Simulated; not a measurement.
# Phonon branches of NbC

Niobocarbide (NbC) in the cubic space group Fm3̄m, a = 4.450 Å. The phonons were computed with PBEsol by linear response on a 4 × 4 × 4 mesh of wavevectors, at the computed lattice constants. The density of states beside it is slightly smoothed.

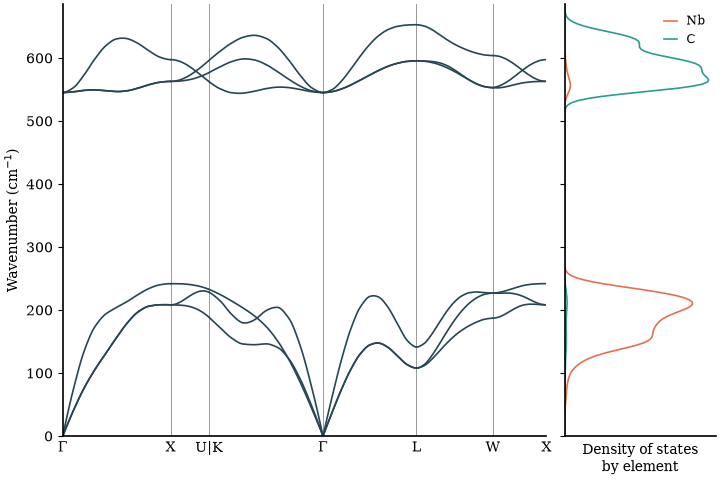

With two atoms in the primitive cell there are six branches, three of them acoustic. The top of the dispersion is 653 cm⁻¹, reached at L. Between 242 and 544 cm⁻¹ there are no modes; this gap parts the acoustic from the optical branches. Under the gap Nb carries nearly 100 % of the kinetic energy, over it C carries nearly 100 %. Along Γ–X, for example, the two lowest branches coincide: they are the transverse acoustic pair, which reaches 208 cm⁻¹ at X. The zero-point energy comes to 72 meV per atom.

The run (DFPT phonons, PBEsol, NbC, 2 atoms, k-mesh 16×16×16, cutoff 420 eV, q-mesh 4×4×4) took 3.6 min on 4 threads of Arm Neoverse V2, shared host.
